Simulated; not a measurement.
# Relaxation around an H interstitial in AlAs

An H interstitial in AlAs, a crystal with space group F4̄3m: charge state +1, in a supercell of 55 atoms. The atoms were relaxed with r²SCAN.

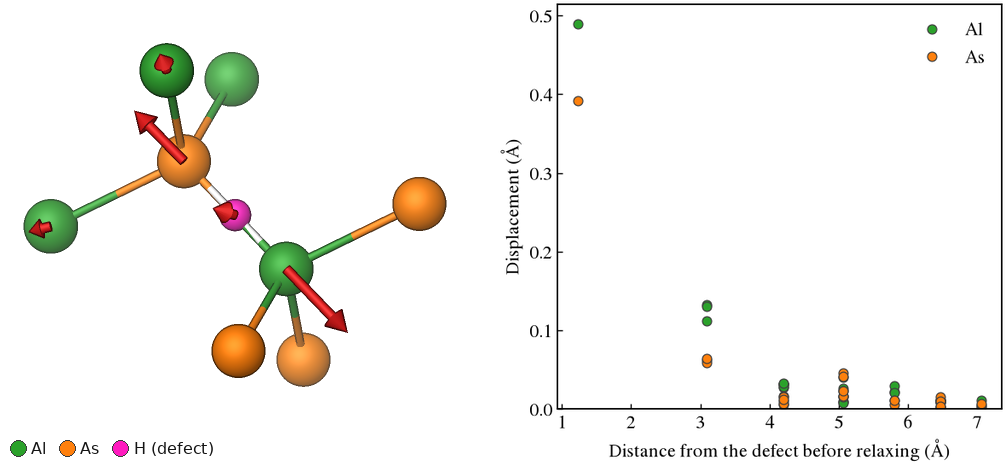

Left: the surroundings of the defect before relaxing, with arrows 3 times as long as the displacements. Right: how far each other atom moves.

The nearest neighbours of the H atom are one Al and one As. Their distance from it grows from 1.23 to 1.67 Å on average. They don't all do so alike: afterwards they lie between 1.53 and 1.81 Å away. H itself leaves the site's centre by 0.16 Å. The largest displacement of another atom is 0.49 Å; beyond 6.0 Å, half the shortest distance between a defect and its periodic image, no atom moves by more than 0.02 Å.

Cost of the run (relaxation of atoms, r2SCAN, Al27As27H, 55 atoms, charge +1, k-mesh 2×2×2, cutoff 500 eV): 13 min of wall time on 4 threads of Arm Neoverse V1, shared host.
